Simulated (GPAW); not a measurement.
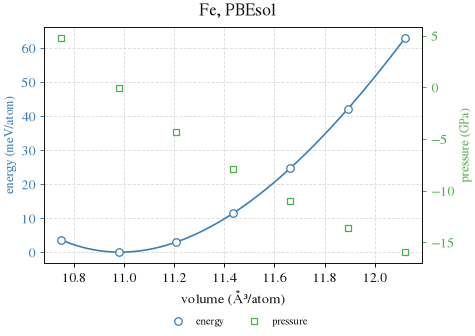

The plot gives the computed energy and pressure against volume for Fe, space group Fmmm (No. 69).

Cell as given: a = 2.763 Å, b = 2.471 Å, c = 2.453 Å, α = 68.26°, β = 56.19°, γ = 55.55°; 1 atom.

Calculation (GPAW 26.7.0): PAW DFT in plane waves, on a grid or in atomic orbitals, collinear spins; energies at scaled volumes of the given cell, shape and fractions fixed, counted from the fit's minimum, third-order Birch-Murnaghan fit. Level: PBEsol, collinear spin.

```json
{"setting": "k mesh", "value": "13×13×13"}
{"setting": "occupations", "value": "Fermi–Dirac"}
{"setting": "smearing width", "value": "0.05 eV"}
{"setting": "potentials", "value": "PAW data sets made by gpaw setup for the functional"}
{"setting": "wave cutoff", "value": "600 eV"}
{"setting": "program settings", "value": "basis pw"}
```

Question: Give the fitted equation-of-state parameters.

Answer: A third-order Birch–Murnaghan fit gives V0 = 10.98 Å³/atom, B0 = 218 GPa and B′ = 6.3.

Question: How does the pressure vary with volume?

Answer: It falls from 4.78 GPa at volume 10.75 Å³/atom to −15.97 GPa at 12.12 Å³/atom, and changes sign near 10.97 Å³/atom.

Note: shape and atomic fractions are frozen while scaling, which makes layered, chain and framework solids too stiff.

The PBEsol equation of state behind this needed 6.8 min of wall time on one thread of Arm Neoverse V2. The host was shared, so the time is rough.
